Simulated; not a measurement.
# B7I: one candidate of a structure search, part 2 of 2

Aim: relax a trial structure of B7I and see where it ends.

DFT PBE, scalar-relativistic, plane waves, PAW. The steps go on from the part before.

### 4 Relaxation on the finer mesh

The end of the coarse run is made exact in the group found at a tolerance of 0.06 Å and reduced to its primitive cell.

Contents of input.yaml:

```yaml
crystal:
  lattice:
    - [0.0, 3.3967369016, 3.3967369016]
    - [3.3967369016, 0.0, 3.3967369016]
    - [3.3967369016, 3.3967369016, 0.0]
  atoms:
    - { symbol: B, position: [0.5, 0.0, 0.0] }
    - { symbol: B, position: [0.0, 0.5, 0.5] }
    - { symbol: B, position: [0.0, 0.5, 0.0] }
    - { symbol: B, position: [0.5, 0.0, 0.5] }
    - { symbol: B, position: [0.0, 0.0, 0.5] }
    - { symbol: B, position: [0.5, 0.5, 0.0] }
    - { symbol: B, position: [0.5, 0.5, 0.5] }
    - { symbol: I, position: [0.0, 0.0, 0.0] }
basis:
  ecutwfc: 420
kpoints:
  mp_grid: { grid: [10, 10, 10] }
hamiltonian:
  xc: pbe
scf:
  occupations: { method: gaussian, width: 0.1 }
output:
  forces: true
  stress: true
  eigenvalues: true
  write_density: true
  write_potential: true
  elf: true
  volumetric_format: npy
relax:
  adjacent_minimum: "off"
  f_tol: 0.01
  max_steps: 80
  cell: { stress_tol: 0.05 }
```

Started as:

```
$ dft run input.yaml --threads 1 --pin off --max-ram 2560MiB --backend cpu --events-out ev --progress --plain --runs-dir out
```

What it wrote:

```text
Warning: RAYON_NUM_THREADS=1 ignored (pool sized by the plan → 1); use --threads N
Engine: dft, x86_64-unknown-linux-gnu
Pseudopotentials: kind: paw
Pseudopotential: B, paw, valence charge 3, recommended cutoff 420 eV (normal), B.paw
Pseudopotential: I, paw, valence charge 17, recommended cutoff 420 eV (normal), I.paw
Functional definition: PBE
  parameter kappa = 0.804
  parameter beta = 0.06672455060314922
  exchange = pbe_x(kappa = kappa, mu = beta*pi^2/3)
  correlation = pbe_c(beta = beta)
Crystal: 8 atoms, lattice volume = 78.382 Å³
Basis set: ecut = 420 eV, 1471 PW (Γ), exchange–correlation on 72×72×72 points (8 copies of the dense FFT grid, shifted against one another)
Bands: 27, of which v1, the nominal top of the filled ones, is band 19 counted from 1 (18 counted from 0)
Symmetry: 48 space group operations
Space group: Fm-3m (ITA 225), of the structure as read, at distance tolerance 4.3e-5 Å
k-points: 47 of 1000
Non-local potential: B, projectors of the file, l = 0: 2, l = 1: 2, l = 2: 1
Non-local potential: I, projectors of the file, l = 0: 2, l = 1: 2, l = 2: 2, l = 3: 2
PAW form: soft (Blöchl's): semilocal exchange-correlation on the pseudo side does not see the compensation charge
PAW one-centre angular grid: B, 110 points (default); XC on 64 Gauss nodes
PAW one-centre angular grid: I, 590 points (default); XC on 64 Gauss nodes
Initial density: superposition of atomic densities (neutral atoms: chi_scale 0, normalization atom), corrected by the library's trained network
Initial wavefunctions: pseudopotential atomic-orbital guess
Functional: x = pbe(κ = 0.804, μ = 0.2195149727645171), c = pbe(β = 0.06672455060314922)
SCF iter   1: F=—  HF=-8583.022371 eV  |F-HF|=—  |Δ(HF+E_count)|=         —  Δρ=7.10e-3  dr2=4.31e-2  ethr=1.77e-3  ⟨swp⟩=5.4  Hψ=6184  notcnv=0  defer=3
preconditioner: auto → Kerker (q_TF=auto, 2.418 Å⁻¹)  [metal: Δε(μ)=0.006 eV  Ē_g=8.916 eV  σ=0.100 eV  W_gap=0.03  n_scr=14 (ndim 8)  ℏωp=22.2 eV  f_vac=0.000  D(μ)=4.26/eV (n_scr^D=50)]
SCF iter   2: F=—  HF=-8583.011616 eV  |F-HF|=—  |Δ(HF+E_count)|=   1.08e-2  Δρ=4.05e-3  dr2=1.27e-2  ethr=1.13e-4  ⟨swp⟩=1.1  Hψ=1688  notcnv=0  defer=4
SCF iter   3: F=—  HF=-8583.007536 eV  |F-HF|=—  |Δ(HF+E_count)|=   4.08e-3  Δρ=6.73e-4  dr2=4.44e-4  ethr=3.33e-5  ⟨swp⟩=2.6  Hψ=1806  notcnv=0  defer=4
SCF iter   4: F=—  HF=-8583.007363 eV  |F-HF|=—  |Δ(HF+E_count)|=   1.73e-4  Δρ=1.87e-4  dr2=3.46e-5  ethr=1.17e-6  ⟨swp⟩=2.6  Hψ=2014  notcnv=0  defer=4
SCF iter   5: F=—  HF=-8583.007358 eV  |F-HF|=—  |Δ(HF+E_count)|=   5.11e-6  Δρ=5.88e-5  dr2=2.15e-6  ethr=9.10e-8  ⟨swp⟩=2.4  Hψ=1731  notcnv=0  defer=4
SCF iter   6: F=-8583.007358 eV  HF=-8583.007358 eV  |F-HF|=9.12e-9  |Δ(HF+E_count)|=   6.99e-8  Δρ=1.14e-5  dr2=7.91e-8  ethr=2.63e-10  ⟨swp⟩=10.9  Hψ=8777  notcnv=0
SCF 1 converged in 6 iterations: F = -8583.007358 eV  dr2 = 7.91e-8
relax step   1: F+E_penalty+E_count = -8583.00735826 eV  Δ(F+E_penalty+E_count) = +0.000e0 eV  max|allowed force component| = 1.293e-29 eV/Å  Δτ_max = 0.0000 Å  P = -1.951 GPa  Ω = 78.382 Å³  (6 SCF iters, dr2 threshold 1.00e-7 eV, accepted)
Crystal: 8 atoms, lattice volume = 77.223 Å³
Basis set: ecut = 420 eV, 1459 PW (Γ), exchange–correlation on 72×72×72 points (8 copies of the dense FFT grid, shifted against one another)
Initial density: handed on by an earlier stage of this run
Initial wavefunctions: those handed on with the density
iter 1 solved again at ethr=4.87e-6 eV; its pass at ethr=3.10e-3 eV (dr2=1.85e-3 eV) is discarded
SCF iter   1: F=—  HF=-8583.017958 eV  |F-HF|=—  |Δ(HF+E_count)|=         —  Δρ=1.13e-3  dr2=1.92e-3  ethr=4.87e-6  ⟨swp⟩=1.1  Hψ=7321  notcnv=0
preconditioner: auto → Kerker (q_TF=auto, 2.424 Å⁻¹)  [metal: Δε(μ)=0.009 eV  Ē_g=9.020 eV  σ=0.100 eV  W_gap=0.05  n_scr=14 (ndim 8)  ℏωp=22.4 eV  f_vac=0.000  D(μ)=4.18/eV (n_scr^D=50)]
SCF iter   2: F=—  HF=-8583.017476 eV  |F-HF|=—  |Δ(HF+E_count)|=   4.83e-4  Δρ=5.99e-4  dr2=5.38e-4  ethr=4.87e-6  ⟨swp⟩=1.5  Hψ=1567  notcnv=0
SCF iter   3: F=—  HF=-8583.017306 eV  |F-HF|=—  |Δ(HF+E_count)|=   1.70e-4  Δρ=6.87e-5  dr2=3.40e-6  ethr=1.42e-6  ⟨swp⟩=2.1  Hψ=1852  notcnv=0
SCF iter   4: F=-8583.017306 eV  HF=-8583.017306 eV  |F-HF|=3.13e-8  |Δ(HF+E_count)|=   1.47e-7  Δρ=2.25e-5  dr2=2.69e-7  ethr=2.11e-9  ⟨swp⟩=11.6  Hψ=11184  notcnv=0
SCF 2 converged in 4 iterations: F = -8583.017306 eV  dr2 = 2.69e-7
  Residual-converged pass: ⟨swp⟩=1.0  Hψ=1459  notcnv=0  max |occ|·‖R‖ = 7.0e-9 eV (tolerance 1.0e-8 eV)  dr2=2.69e-7  dr2_onsite=6.96e-8  max |Δocc| = 1.8e-11
relax step   2: F+E_penalty+E_count = -8583.01730600 eV  Δ(F+E_penalty+E_count) = -9.948e-3 eV  max|allowed force component| = 2.169e-30 eV/Å  Δτ_max = 0.0000 Å  P = -0.444 GPa  Ω = 77.223 Å³  energy of the carried Pulay correction = +1.196e-3 eV  (4 SCF iters, dr2 threshold 8.00e-7 eV, accepted)
Crystal: 8 atoms, lattice volume = 76.888 Å³
iter 1 solved again at ethr=4.24e-7 eV; its pass at ethr=3.10e-3 eV (dr2=1.61e-4 eV) is discarded
SCF iter   1: F=—  HF=-8583.018154 eV  |F-HF|=—  |Δ(HF+E_count)|=         —  Δρ=3.31e-4  dr2=1.61e-4  ethr=4.24e-7  ⟨swp⟩=2.0  Hψ=7059  notcnv=0
preconditioner: auto → Kerker (q_TF=auto, 2.426 Å⁻¹)  [metal: Δε(μ)=0.009 eV  Ē_g=9.042 eV  σ=0.100 eV  W_gap=0.05  n_scr=14 (ndim 8)  ℏωp=22.4 eV  f_vac=0.000  D(μ)=4.15/eV (n_scr^D=50)]
SCF iter   2: F=—  HF=-8583.018116 eV  |F-HF|=—  |Δ(HF+E_count)|=   3.83e-5  Δρ=1.85e-4  dr2=5.10e-5  ethr=4.23e-7  ⟨swp⟩=1.1  Hψ=1307  notcnv=0
SCF iter   3: F=-8583.018102 eV  HF=-8583.018102 eV  |F-HF|=8.43e-8  |Δ(HF+E_count)|=   1.36e-5  Δρ=2.41e-5  dr2=3.58e-7  ethr=1.30e-9  ⟨swp⟩=9.7  Hψ=10480  notcnv=0
SCF 3 converged in 3 iterations: F = -8583.018102 eV  dr2 = 3.58e-7
relax step   3: F+E_penalty+E_count = -8583.01810235 eV  Δ(F+E_penalty+E_count) = -7.963e-4 eV  max|allowed force component| = 5.845e-30 eV/Å  Δτ_max = 0.0000 Å  P = +0.019 GPa  Ω = 76.888 Å³  energy of the carried Pulay correction = +1.545e-3 eV  (3 SCF iters, dr2 threshold 4.92e-7 eV, accepted)
Basis set: ecut = 420 eV, 1459 PW (Γ), exchange–correlation on 64×64×64 points (8 copies of the dense FFT grid, shifted against one another)
Initial wavefunctions: pseudopotential atomic-orbital guess (no wavefunctions were taken with the density)
iter 1 solved again at ethr=1.45e-7 eV; its pass at ethr=3.10e-3 eV (dr2=5.51e-5 eV) is discarded
SCF iter   1: F=—  HF=-8583.016592 eV  |F-HF|=—  |Δ(HF+E_count)|=         —  Δρ=3.98e-5  dr2=4.65e-7  ethr=1.45e-7  ⟨swp⟩=2.6  Hψ=8891  notcnv=0
preconditioner: auto → Kerker (q_TF=auto, 2.426 Å⁻¹)  [metal: Δε(μ)=0.009 eV  Ē_g=9.043 eV  σ=0.100 eV  W_gap=0.05  n_scr=14 (ndim 8)  ℏωp=22.4 eV  f_vac=0.000  D(μ)=4.15/eV (n_scr^D=50)]
SCF iter   2: F=—  HF=-8583.016623 eV  |F-HF|=—  |Δ(HF+E_count)|=   3.10e-5  Δρ=2.16e-5  dr2=1.21e-7  ethr=1.22e-9  ⟨swp⟩=2.4  Hψ=2177  notcnv=0
SCF iter   3: F=—  HF=-8583.016623 eV  |F-HF|=—  |Δ(HF+E_count)|=   1.94e-7  Δρ=3.06e-6  dr2=3.87e-9  ethr=3.20e-10  ⟨swp⟩=2.0  Hψ=1940  notcnv=0
SCF iter   4: F=—  HF=-8583.016623 eV  |F-HF|=—  |Δ(HF+E_count)|=   1.40e-9  Δρ=5.88e-7  dr2=1.95e-10  ethr=1.02e-11  ⟨swp⟩=2.0  Hψ=2123  notcnv=0
SCF iter   5: F=-8583.016623 eV  HF=-8583.016623 eV  |F-HF|=3.64e-12  |Δ(HF+E_count)|=  3.82e-11  Δρ=1.30e-7  dr2=8.71e-12  ethr=1.00e-12  ⟨swp⟩=7.3  Hψ=6186  notcnv=0
SCF 4 converged in 5 iterations: F = -8583.016623 eV  dr2 = 8.71e-12
relax step   4: F+E_penalty+E_count = -8583.01662334 eV  Δ(F+E_penalty+E_count) = +1.479e-3 eV  max|allowed force component| = 1.890e-30 eV/Å  Δτ_max = 0.0000 Å  P = +0.005 GPa  Ω = 76.888 Å³  stress off target by 4.86e-3 GPa  SCF on the basis re-selected at this cell (its energy is not comparable with the rows above)  (5 SCF iters)
basis re-selected at this cell: Δ(F+E_penalty+E_count) = +1.479e-3 eV, ΔP = -0.014 GPa vs the last step (what re-selecting the basis moved, of the pressure what is left beyond the Pulay correction that the steps carried, after the strain that the cell walked since its last selection, with what the two solves' SCF thresholds leave and, on support functions, any second-order correction that the steps lacked; it is no measure of the basis error at this ecutwfc). The dense FFT grid was sized anew with the basis: this SCF ran on 32×32×32 points, the steps before it on 36×36×36, so part of this shift can come from that change (see relax.cell in the input reference). This SCF's stress stands 4.86e-3 GPa from its target on what of the cell is left free (relax.cell.stress_tol is 5.00e-2 GPa) and its largest allowed force component is 1.89e-30 eV/Å (relax.f_tol is 1.00e-2 eV/Å): within both
SCF converged after 5 iterations
Free energy (F): -8583.016623 eV
Harris-Foulkes:  -8583.016623 eV  (|F-HF|=3.64e-12)
Internal energy: -8582.995877 eV  (E = F + TS)
E sigma→0 (E₀):  -8583.006250 eV
Entropy (-TS):   -0.020747 eV (-2.593 meV/atom)
Fermi energy:    12.181884 eV
--- Per-component energies (eV) ---
  E_band       = -208.903074
  E_kinetic    = 482.525398
  E_local      = -1873.577433  (includes V_loc(G=0)·N_el)
  E_nonlocal   = 0.965507
  E_hartree    = 996.120788
  E_xc         = -343.391759
  E_vxc        = -383.650379  (∫ρ·V_xc dr)
  E_paw        = -5361.334106  (= ΣΔE_a)
  E_vpaw       = -427.407949  (= ΣTr[D̂ρ^β])
  E_aug_tail   = 0.000056  (compensation charges beyond the density's cutoff)
  E_ewald      = -2484.304328
  E_smearing   = -0.020747  (= −TS)
  E_closure    = -0.000000  (closes the sum)
  Σ components = -8583.016623   (vs F -8583.016623, Δ=0.00e0)
--- Forces (eV/Å), atoms counted from 1 ---
  atom   1  B      0.00000000    -0.00000000     0.00000000
  atom   2  B      0.00000000    -0.00000000     0.00000000
  atom   3  B      0.00000000     0.00000000    -0.00000000
  atom   4  B      0.00000000     0.00000000    -0.00000000
  atom   5  B      0.00000000     0.00000000    -0.00000000
  atom   6  B      0.00000000    -0.00000000     0.00000000
  atom   7  B      0.00000000    -0.00000000     0.00000000
  atom   8  I     -0.00000000     0.00000000    -0.00000000
  max |Σ_I F_I| component: 4.60e-30 eV/Å
--- Stress (GPa, compression-positive) ---
        0.004861       0.000000       0.000000
        0.000000       0.004861       0.000000
        0.000000       0.000000       0.004861
  P = ⅓ Tr σ = 0.0049 GPa (0.049 kbar)
--- Band table (eV; the first three rows and the last of 47) ---
  k-point 0: bands = ["-36.1203", "-36.1203", "-36.1178", "-36.1178", "-36.1178", "-6.2413", "2.4092", "2.6280", "2.6280", "2.6280", "5.5477", "6.0401", "6.0401", "6.0401", "6.8556", "6.8556", "6.8556", "9.5374", "9.5374", "9.6890", "14.9717", "14.9717", "14.9717", "15.8463", "15.8463", "15.8463", "19.7869"]
  k-point 1: bands = ["-36.1204", "-36.1204", "-36.1178", "-36.1178", "-36.1178", "-6.1933", "1.4833", "2.5956", "2.5956", "3.4086", "5.0465", "6.0742", "6.0742", "6.4033", "6.7432", "6.7432", "7.2386", "9.9460", "9.9460", "10.1065", "14.6286", "14.6286", "15.0381", "15.2923", "15.8231", "15.8231", "19.6164"]
  k-point 2: bands = ["-36.1204", "-36.1204", "-36.1178", "-36.1178", "-36.1178", "-6.0589", "0.4985", "2.5211", "2.5211", "3.5638", "5.3408", "5.8327", "5.8327", "6.0329", "6.9842", "6.9842", "8.6963", "10.9072", "10.9072", "11.1030", "13.6308", "13.6308", "13.9926", "15.2312", "15.9857", "15.9857", "18.9905"]
  k-point 46: bands = ["-36.1205", "-36.1205", "-36.1179", "-36.1179", "-36.1179", "-5.4141", "-0.2698", "0.2502", "0.5068", "4.0249", "4.9834", "5.9366", "6.5169", "9.2784", "9.7873", "9.8780", "11.1075", "11.1375", "12.1977", "12.2889", "12.6080", "14.1090", "14.3774", "15.1795", "15.4770", "15.5842", "15.7403"]
--- Relaxed structure (3 steps of the walk, 3 accepted, 1 SCFs on fresh bases) ---
  F+E_penalty+E_count = -8583.01662334 eV   max|allowed force component| = 1.890e-30 eV/Å   (the final SCF, on the basis selected at the relaxed cell)
  cell:  # Å, volume = 76.8884 Å³
    - [1.4649194594574822e-34, 3.375025047126418, 3.375025047126418]
    - [3.375025047126418, 3.757836874260498e-34, 3.375025047126418]
    - [3.375025047126418, 3.375025047126418, 2.5476860164477946e-34]
  atoms:
    - { symbol: B, position: [0.5, 0.0, 0.0] }
    - { symbol: B, position: [0.0, 0.5, 0.5] }
    - { symbol: B, position: [0.0, 0.5, 0.0] }
    - { symbol: B, position: [0.5, 0.0, 0.5] }
    - { symbol: B, position: [1.8723953490825618e-35, 1.8723953490825618e-35, 0.5] }
    - { symbol: B, position: [0.5, 0.5, 0.0] }
    - { symbol: B, position: [0.5, 0.5, 0.5] }
    - { symbol: I, position: [2.6769801815846166e-34, -2.065689616126221e-34, -2.6946987486993335e-34] }
```

Wall time 16 s (1 thread of Intel Xeon Platinum 8488C (Sapphire Rapids), shared host); peak memory 0.48 GiB.

Step by step:

| step | energy from step 1 (eV/cell) | largest force component (eV/Å) | pressure (GPa) | volume (Å³) |
| --- | --- | --- | --- | --- |
| 1 | 0.0000 | 0.0000 | -1.95 | 78.38 |
| 2 | -0.0099 | 0.0000 | -0.44 | 77.22 |
| 3 | -0.0107 | 0.0000 | 0.02 | 76.89 |
| 4 | -0.0093 | 0.0000 | 0.00 | 76.89 |

Step 1 is the start. Step 4 repeats the geometry before it on a plane-wave basis chosen anew for that cell, so its energy need not be comparable with the rows above.

Lengths and angles in the start's conventional setting:

|  | before | after | change |
| --- | --- | --- | --- |
| a (Å) | 6.793 | 6.750 | -0.6 % |
| b (Å) | 6.793 | 6.750 | -0.6 % |
| c (Å) | 6.793 | 6.750 | -0.6 % |
| volume (Å³/atom) | 9.80 | 9.61 | -1.9 % |
| shortest distance (Å) | 2.402 | 2.387 | -0.6 % |
| space group (0.01 Å) | Fm-3m | Fm-3m | same |

The run keeps the 48 symmetry operations of the start, so it could not have lowered the symmetry.

Axes a, b and c in the maps are those of this run's conventional cell (a, b, c = 6.750, 6.750, 6.750 Å).

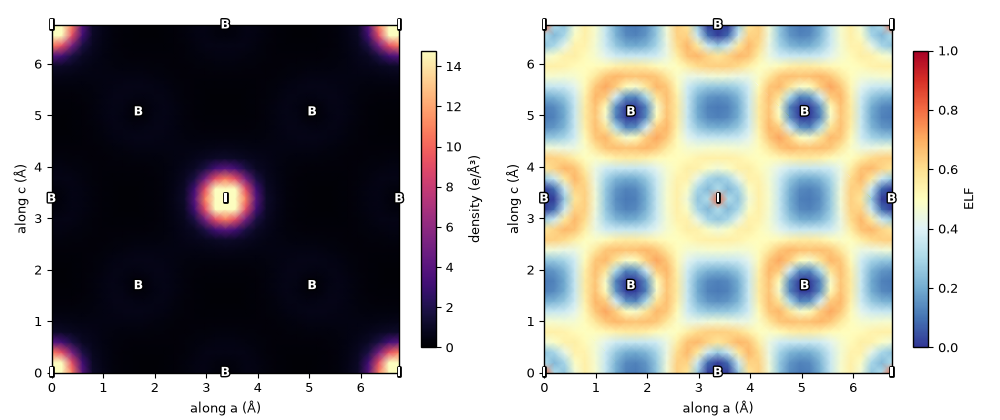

Density (left) and ELF (right) in a lattice plane of the grid's cell (edges 6.75 and 6.75 Å, at 0.000 of the third edge), which holds B and I. Only atoms in the plane are labelled; the density scale stops at 14.78 e/Å³. Both are smooth fields of the valence electrons: close to the nuclei they are not physical.

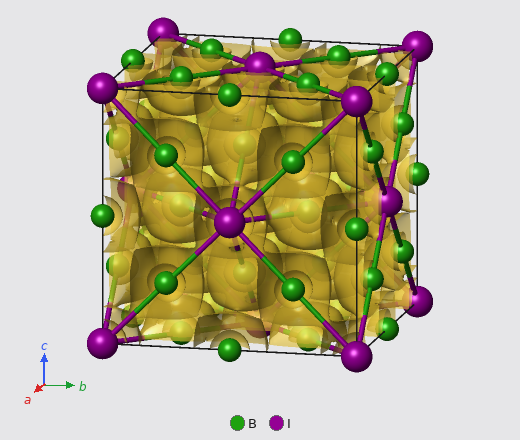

Surface of ELF = 0.49, drawn in one cell.

The highest ELF values outside the cores: 0.71 in the shell around B, 0.7 Å from B; 0.55 in the shell around I, 0.8 Å from I.

### 5 Summary of results

What follows sums up all 2 parts. Changes of volume or cell count from the first structure of part 1.

```
                              quantity                                                                      value
symmetry at the end (tolerance 0.05 Å)                                                space group Fm-3m (No. 225)
                     conventional cell  a = 6.750 Å, b = 6.750 Å, c = 6.750 Å, α = 90.00°, β = 90.00°, γ = 90.00°
                                volume                                                               9.61 Å³/atom
              energy over the elements                                                              +2.66 eV/atom
                       gap on the mesh                                                               none (metal)
```

In words: The space group Fm-3m (No. 225) is kept, and the volume per atom shrinks by 17.9 % from the first guess. With a positive formation energy it can't be a ground state. No finished test with a distortion of lower symmetry is shown, so the end may be a saddle point. The runs treat I without spin-orbit coupling. The final runs have no spin polarisation, so a magnetic state may lie lower.
